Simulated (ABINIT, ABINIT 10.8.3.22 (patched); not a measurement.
## MgS (Niningerite): changed settings of a GW run in ABINIT

Aim: change inputs of a GW run on MgS (Niningerite) and see what moves.

Method: PBE and many-body steps on it, plane waves, in ABINIT 10.8.3.22 (patched build).

## (1) The starting structure

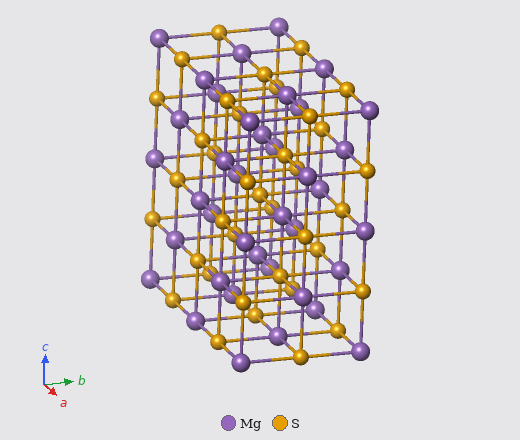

The starting structure, seen slightly off an axis (magnesium purple, sulfur orange). 2×1×2 cells are drawn. This picture shows the conventional cell, with its axes. Some periodic images of atoms are drawn too.

The cell and positions come from the Crystallography Open Database and are kept as given unless a step says otherwise.

## (2) Screening, 4×4×4 mesh, 56 bands, screening to 152.4 eV

This step: ABINIT 10.8.3.22 (patched build); RPA screening on PBE, plane waves, norm-conserving pseudopotentials.

The RPA dielectric matrix is built and inverted for each q.

Input file run.abi:

```
acell 3*1.0 Angstrom
rprim 
  0.000000000000 2.601650000000 2.601650000000
  2.601650000000 0.000000000000 2.601650000000
  2.601650000000 2.601650000000 0.000000000000
ntypat 2
znucl 12 16
natom 2
typat 1 2
xred 
  0.000000000000 0.000000000000 0.000000000000
  0.500000000000 0.500000000000 0.500000000000
pp_dirpath "pseudos"
pseudos "Mg.upf, S.upf"
ecut 38
ngkpt 4 4 4
nshiftk 1
shiftk 0 0 0
kptopt 1
chksymbreak 0
istwfk *1
occopt 1
irdwfk 1
optdriver 3
nband 56
ecuteps 5.6
inclvkb 2
awtr 1
symchi 1
indata_prefix "in"
outdata_prefix "out"
tmpdata_prefix "tmp"
```

Started as:

```
$ abinit run.abi > log
```

Output:

```text
.Version 10.8.3.22 of ABINIT. v10.8.2 released Aug 2026.

 Symmetries : space group Fm -3 m (#225); Bravais cF (face-center cubic)
[... echo of the input left out ...]
== DATASET  1 ==================================================================
-   mpi_nproc: 1, omp_nthreads: -1 (-1 if OMP is not activated)

--- !DatasetInfo
iteration_state: {dtset: 1, }
dimensions: {natom: 2, nkpt: 8, mband: 56, nsppol: 1, nspinor: 1, nspden: 1, mpw: 2698, }
cutoff_energies: {ecut:  38.0, pawecutdg:  -1.0, }
electrons: {nelect:   1.60000000E+01, charge:   0.00000000E+00, occopt:   1.00000000E+00, tsmear:   1.00000000E-02, }

 SCREENING: Calculation of the susceptibility and dielectric matrices

 Based on a program developped by R.W. Godby, V. Olevano, G. Onida, and L. Reining.
 Incorporated in ABINIT by V. Olevano, G.-M. Rignanese, and M. Torrent.
.Using double precision arithmetic ; gwpc =  8

[... cell and pseudopotentials left out ...]
--------------------------------------------------------------------------------

 ==== K-mesh for the wavefunctions ====
 Number of points in the irreducible wedge :     8
[... list of points left out ...]
 Together with 48 symmetry operations and time-reversal symmetry
 yields    64 points in the full Brillouin Zone.

 ==== Q-mesh for the screening function ====
 Number of points in the irreducible wedge :     8
[... list of points left out ...]
 Together with 48 symmetry operations and time-reversal symmetry
 yields    64 points in the full Brillouin Zone.

 setmesh: FFT mesh size selected  =    27x   27x   27
          total number of points  =        19683

 vcoul_init : cutoff-mode = AUXILIARY_FUNCTION
 q-points for optical limit:   1
     1)      0.000010    0.000020    0.000030

- screening: taking advantage of time-reversal symmetry
- Maximum band index for partially occupied states nbvw = 8
- Remaining bands to be divided among processors   nbcw = 48
- Number of bands treated by each node ~48

 Number of electrons calculated from density =   16.0000; Expected =   16.0000
 average of density, n =  0.067320
 r_s =    1.5249
 omega_plasma =   25.0282 [eV]

 calculating chi0 at frequencies [eV] :
  1    0.000000E+00    0.000000E+00
  2    0.000000E+00    2.502816E+01

--------------------------------------------------------------------------------
  q-point number  1        q = ( 0.000000, 0.000000, 0.000000) [r.l.u.]
--------------------------------------------------------------------------------
[... chi0 elements left out ...]
 For q-point:  0.000010 0.000020 0.000030
  dielectric constant =   6.0853
  dielectric constant without local fields =   7.0375

  Average fulfillment of the sum rule on Im[epsilon] for q-point    1 :     51.26  [%]
[... wings left out ...]
  q-point number  2        q = ( 0.250000, 0.000000, 0.000000) [r.l.u.]
--------------------------------------------------------------------------------
[... chi0 elements left out ...]
  Average fulfillment of the sum rule on Im[epsilon] for q-point    2 :     61.08  [%]

 [... 6 further q-points ...]
```

Elapsed: 25 s, on 1 MPI rank of Arm Neoverse V1, shared host; peak memory 0.22 GiB.

This step gave:

- ε∞ with local fields, on this mesh, along the program's q direction: 6.085
- the same without local fields: 7.037
- plasma frequency: 25.03 eV
- plane waves in the screening matrix: 169

Local fields lower ε∞ by 14 %. On a Γ-centred mesh this coarse the value itself is usually too large, while a short band sum pulls it down.

## (3) Base

The self-energy is evaluated for the states that the input lists, and the levels follow from it, in one-shot runs by the linearised quasiparticle equation.

This step: G0W0 on PBE, plane waves, norm-conserving pseudopotentials.

Changes to run.abi since step 2:

```diff
@@ -23,8 +23,17 @@
 irdwfk 1
-optdriver 3
+optdriver 4
 nband 56
+gwcalctyp 0
+ecutsigx 38
+symsigma 1
+nkptgw 2
+kptgw 
+  0.0000000000 0.0000000000 0.0000000000
+  0.5000000000 0.5000000000 0.0000000000
+bdgw 
+  6 12
+  7 10
 ecuteps 5.6
-inclvkb 2
-awtr 1
-symchi 1
+irdscr 1
+ppmodel 1
 indata_prefix "in"
```

Started as:

```
$ abinit run.abi > log
```

Output:

```text
.Version 10.8.3.22 of ABINIT. v10.8.2 released Aug 2026.

 Symmetries : space group Fm -3 m (#225); Bravais cF (face-center cubic)
[... echo of the input left out ...]
== DATASET  1 ==================================================================
-   mpi_nproc: 1, omp_nthreads: -1 (-1 if OMP is not activated)

--- !DatasetInfo
iteration_state: {dtset: 1, }
dimensions: {natom: 2, nkpt: 8, mband: 56, nsppol: 1, nspinor: 1, nspden: 1, mpw: 2698, }
cutoff_energies: {ecut:  38.0, pawecutdg:  -1.0, }
electrons: {nelect:   1.60000000E+01, charge:   0.00000000E+00, occopt:   1.00000000E+00, tsmear:   1.00000000E-02, }

 SIGMA: Calculation of the GW corrections

 Based on a program developped by R.W. Godby, V. Olevano, G. Onida, and L. Reining.
 Incorporated in ABINIT by V. Olevano, G.-M. Rignanese, and M. Torrent.
.Using double precision arithmetic ; gwpc =  8

[... cell and pseudopotentials left out ...]
--------------------------------------------------------------------------------

 ==== K-mesh for the wavefunctions ====
 Number of points in the irreducible wedge :     8
[... list of points left out ...]
 Together with 48 symmetry operations and time-reversal symmetry
 yields    64 points in the full Brillouin Zone.

 ==== Q-mesh for screening function ====
 Number of points in the irreducible wedge :     8
[... list of points left out ...]
 Together with 48 symmetry operations and time-reversal symmetry
 yields    64 points in the full Brillouin Zone.

 vcoul_init : cutoff-mode = AUXILIARY_FUNCTION
 q-points for optical limit:   1
     1)      0.000010    0.000020    0.000030
 setmesh: FFT mesh size selected  =    40x   40x   40
          total number of points  =        64000

 Number of electrons calculated from density =   16.0000; Expected =   16.0000
 average of density, n =  0.067320
 r_s =    1.5249
 omega_plasma =   25.0282 [eV]

 === KS Band Gaps ===
  >>>> For spin  1
   Minimum direct gap =   3.7112 [eV], located at k-point      :   0.0000  0.0000  0.0000
   Fundamental gap    =   2.7828 [eV], Top of valence bands at :   0.0000  0.0000  0.0000
                                       Bottom of conduction at :   0.5000  0.5000  0.0000
 SIGMA fundamental parameters:
 PLASMON POLE MODEL  1
 number of plane-waves for SigmaX                 2685
 number of plane-waves for SigmaC and W            169
 number of plane-waves for wavefunctions          2685
 number of bands                                    56
 number of independent spin polarizations            1
 number of spinorial components                      1
 number of k-points in IBZ                           8
 number of q-points in IBZ                           8
 number of symmetry operations                      48
 number of k-points in BZ                           64
 number of q-points in BZ                           64
 number of frequencies for dSigma/dE                 9
 frequency step for dSigma/dE [eV]                0.25
 number of omega for Sigma on real axis              0
 max omega for Sigma on real axis  [eV]           0.00
 zcut for avoiding poles [eV]                     0.10

 EPSILON^-1 parameters (SCR file):
 dimension of the eps^-1 matrix on file            169
 dimension of the eps^-1 matrix used               169
 number of plane-waves for wavefunctions          2685
 number of bands                                    56
 number of q-points in IBZ                           8
 number of frequencies                               2
 number of real frequencies                          1
 number of imag frequencies                          1

 matrix elements of self-energy operator (all in [eV])

 Perturbative Calculation

--- !SelfEnergy_ee
iteration_state: {dtset: 1, }
kpoint     : [   0.000,    0.000,    0.000, ]
spin       : 1
KS_gap     :    3.711
QP_gap     :    5.137
Delta_QP_KS:    1.426
data: !SigmaeeData |
     Band     E0 <VxcDFT>   SigX SigC(E0)      Z dSigC/dE  Sig(E)    E-E0       E
        6   4.279 -13.386 -16.440   2.000   0.785  -0.274 -14.214  -0.828   3.452
        7   4.279 -13.386 -16.440   2.000   0.785  -0.274 -14.214  -0.828   3.452
        8   4.279 -13.386 -16.440   2.000   0.785  -0.274 -14.214  -0.828   3.452
        9   7.991 -10.980  -6.301  -3.941   0.811  -0.233 -10.382   0.598   8.589
       10  12.231  -9.541  -4.457  -4.165   0.813  -0.230  -8.794   0.747  12.977
       11  12.231  -9.541  -4.457  -4.165   0.813  -0.230  -8.794   0.747  12.977
       12  12.231  -9.541  -4.457  -4.165   0.813  -0.230  -8.794   0.747  12.977

--- !SelfEnergy_ee
iteration_state: {dtset: 1, }
kpoint     : [   0.500,    0.500,    0.000, ]
spin       : 1
KS_gap     :    4.460
QP_gap     :    6.058
Delta_QP_KS:    1.598
data: !SigmaeeData |
     Band     E0 <VxcDFT>   SigX SigC(E0)      Z dSigC/dE  Sig(E)    E-E0       E
        7   2.602 -12.484 -16.090   2.368   0.781  -0.280 -13.452  -0.968   1.634
        8   2.602 -12.484 -16.090   2.368   0.781  -0.280 -13.452  -0.968   1.634
        9   7.062 -10.394  -6.090  -3.535   0.820  -0.220  -9.764   0.630   7.692
       10   8.689  -8.665  -4.411  -3.661   0.823  -0.214  -8.177   0.488   9.177

== END DATASET(S) ==============================================================
================================================================================

 -outvars: echo values of variables after computation  --------
           etotal      0.0000000000E+00
            nband          56
             nkpt           8
          spgroup         225
 [... the other variables as echoed above ...]

 Calculation completed.
```

The job ended after 12 s (1 MPI rank; peak memory 0.24 GiB).

This step gave:

```yaml
g0w0_gap_on_the_points_computed: 4.24 eV
starting_gap_on_the_mesh: 2.783 eV
k_of_the_valence_top: 0, 0, 0
k_of_the_conduction_bottom: 0.5, 0.5, 0
z_at_the_valence_top: 0.785
z_at_the_conduction_bottom: 0.82
least_direct_g0w0_gap_on_the_computed_points: 5.137 eV
```

The gap on the mesh goes from 2.78 eV to 4.24 eV, a correction of +1.46 eV.

## (4) Coulomb singularity

Changes to run.abi since step 3:

```diff
@@ -38,2 +38,3 @@
 ppmodel 1
+gw_icutcoul 0
 indata_prefix "in"
```

Started as:

```
$ abinit run.abi > log
```

Output:

```text
.Version 10.8.3.22 of ABINIT. v10.8.2 released Aug 2026.

 Symmetries : space group Fm -3 m (#225); Bravais cF (face-center cubic)
[... echo of the input left out ...]
== DATASET  1 ==================================================================
-   mpi_nproc: 1, omp_nthreads: -1 (-1 if OMP is not activated)

--- !DatasetInfo
iteration_state: {dtset: 1, }
dimensions: {natom: 2, nkpt: 8, mband: 56, nsppol: 1, nspinor: 1, nspden: 1, mpw: 2698, }
cutoff_energies: {ecut:  38.0, pawecutdg:  -1.0, }
electrons: {nelect:   1.60000000E+01, charge:   0.00000000E+00, occopt:   1.00000000E+00, tsmear:   1.00000000E-02, }

 SIGMA: Calculation of the GW corrections

 Based on a program developped by R.W. Godby, V. Olevano, G. Onida, and L. Reining.
 Incorporated in ABINIT by V. Olevano, G.-M. Rignanese, and M. Torrent.
.Using double precision arithmetic ; gwpc =  8

[... cell and pseudopotentials left out ...]
--------------------------------------------------------------------------------

 ==== K-mesh for the wavefunctions ====
 Number of points in the irreducible wedge :     8
[... list of points left out ...]
 Together with 48 symmetry operations and time-reversal symmetry
 yields    64 points in the full Brillouin Zone.

 ==== Q-mesh for screening function ====
 Number of points in the irreducible wedge :     8
[... list of points left out ...]
 Together with 48 symmetry operations and time-reversal symmetry
 yields    64 points in the full Brillouin Zone.

 === Spherical cutoff ===

  Cutoff radius .........    15.3705 [Bohr]
  Volume of the sphere ..   15210.84 [Bohr^3]
 q-points for optical limit:   1
     1)      0.000010    0.000020    0.000030
 setmesh: FFT mesh size selected  =    40x   40x   40
          total number of points  =        64000

[...]
number of omega for Sigma on real axis              0
 max omega for Sigma on real axis  [eV]           0.00
 zcut for avoiding poles [eV]                     0.10

 EPSILON^-1 parameters (SCR file):
 dimension of the eps^-1 matrix on file            169
 dimension of the eps^-1 matrix used               169
 number of plane-waves for wavefunctions          2685
 number of bands                                    56
 number of q-points in IBZ                           8
 number of frequencies                               2
 number of real frequencies                          1
 number of imag frequencies                          1

 matrix elements of self-energy operator (all in [eV])

 Perturbative Calculation

--- !SelfEnergy_ee
iteration_state: {dtset: 1, }
kpoint     : [   0.000,    0.000,    0.000, ]
spin       : 1
KS_gap     :    3.711
QP_gap     :    5.066
Delta_QP_KS:    1.355
data: !SigmaeeData |
     Band     E0 <VxcDFT>   SigX SigC(E0)      Z dSigC/dE  Sig(E)    E-E0       E
        6   4.279 -13.386 -16.509   2.080   0.790  -0.265 -14.211  -0.825   3.454
        7   4.279 -13.386 -16.509   2.080   0.790  -0.265 -14.211  -0.825   3.454
        8   4.279 -13.386 -16.509   2.080   0.790  -0.265 -14.211  -0.825   3.454
[...]
--- !SelfEnergy_ee
iteration_state: {dtset: 1, }
kpoint     : [   0.500,    0.500,    0.000, ]
spin       : 1
KS_gap     :    4.460
QP_gap     :    5.988
Delta_QP_KS:    1.528
data: !SigmaeeData |
     Band     E0 <VxcDFT>   SigX SigC(E0)      Z dSigC/dE  Sig(E)    E-E0       E
[...]
9   7.062 -10.394  -6.140  -3.612   0.819  -0.220  -9.868   0.526   7.588
       10   8.689  -8.665  -4.442  -3.753   0.823  -0.215  -8.278   0.387   9.076

== END DATASET(S) ==============================================================
================================================================================

 -outvars: echo values of variables after computation  --------
           etotal      0.0000000000E+00
            nband          56
             nkpt           8
          spgroup         225
 [... the other variables as echoed above ...]

 Calculation completed.
```

Run time: 11 s. Hardware: 1 MPI rank; peak memory 0.24 GiB.

This step gave:

| Property | Result |
| --- | --- |
| G0W0 gap on the points computed | 4.134 eV |
| starting gap on the mesh | 2.783 eV |
| k of the valence top | 0, 0, 0 |
| k of the conduction bottom | 0.5, 0.5, 0 |
| Z at the valence top | 0.79 |
| Z at the conduction bottom | 0.819 |
| least direct G0W0 gap on the computed points | 5.066 eV |

Against G0W0 in ABINIT (4×4×4 mesh, 56 bands, screening to 152.4 eV, Godby-Needs plasmon pole), the gap moves by −0.106 eV.

## (5) The runs together

Times are wall times on 1 MPI rank of Arm Neoverse V1, shared host, good to a factor of about two. A run's time includes the screening step that it read.

```csv
run,mesh,bands,screening cutoff (eV),DFT gap (eV),gap on the mesh (eV),direct (eV),ε∞ used,time
base,4×4×4,56,152.4,2.783,4.240,5.137,6.09,36 s
Coulomb singularity,4×4×4,56,152.4,2.783,4.134,5.066,6.09,36 s
```

## (6) Outcome

```json
{
 "base": "4.240 eV",
 "Coulomb singularity": "4.134 eV",
 "known limits": "not at the basis limit; coarse k mesh"
}
```

In words: Coulomb singularity: −0.106 eV against base (keys changed: gw_icutcoul). Bands and cutoff are finite, so the gap is not at the basis limit. The miss can reach some tenths of an eV and take either sign; the mesh is an error of its own. In the G0W0 runs levels were corrected at 2 k points alone, so a gap called «on the mesh» is the least over those, and an edge elsewhere would be missed. The 4×4×4 mesh is coarse for this cell, which bears on the long-range parts of exchange and screening.

[Paths, hosts, dates, memory and timing lines, banners, echoed tables and standing remarks are left out of the program output.]

[Logs are printed without paths, hosts, clocks, repeated set-up lines and the standing remarks that a program may print on its own settings, such as how far it seeks lower states.]

[Runs of the session that timed out or met a known fault of the program may be left out.]

[Hosts, paths, dates, database ids (printed as entryN), source tags and the programs' standing remarks are cut or masked in the printed files.]

[G0W0 gaps are taken among the corrected bands and points alone; a level outside them can change the order at an edge.]

[Where the unnamed code stands beside ABINIT at settings called matched, ABINIT's density can come from a denser mesh and the files from another edition; pairs whose starting gaps differed by over 0.03 eV were left out, so agreement reads better than it is.]
